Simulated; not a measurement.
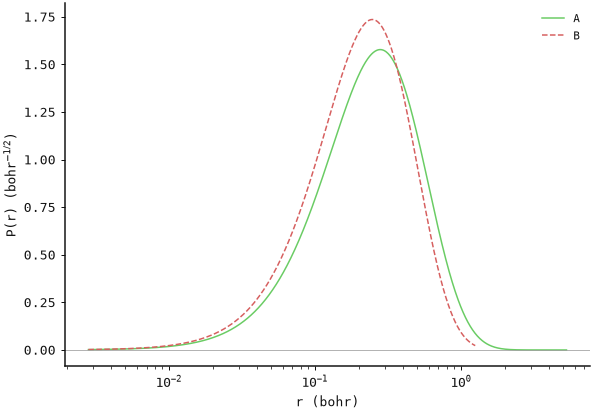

Two charge states of argon were computed: Ar¹²⁺ in 1s1 2s2 2p3 (2p1/2: 2, 2p3/2: 1); Ar⁺ in [Ne] 3s1 3p6. All numbers are computed, not measured: Dirac Kohn-Sham, PBE, spin-unpolarised, spherical densities, finite nucleus (the in-house radial solver).

The plot shows P(r) = r R(r) of the 2p1/2 orbital in both runs (large components where relativistic).

> Which curve belongs to which run?

A is Ar⁺ in [Ne] 3s1 3p6 (⟨r⟩ = 0.375 bohr, eigenvalue −246.5 eV); B is Ar¹²⁺ in 1s1 2s2 2p3 (2p1/2: 2, 2p3/2: 1) (⟨r⟩ = 0.317 bohr, eigenvalue −674.3 eV). Fewer electrons screen less, so the orbital shrinks.

Of two timed runs behind this, the shorter took 0.06 s of wall time and the longer 0.1 s, on one thread (processor not recorded).
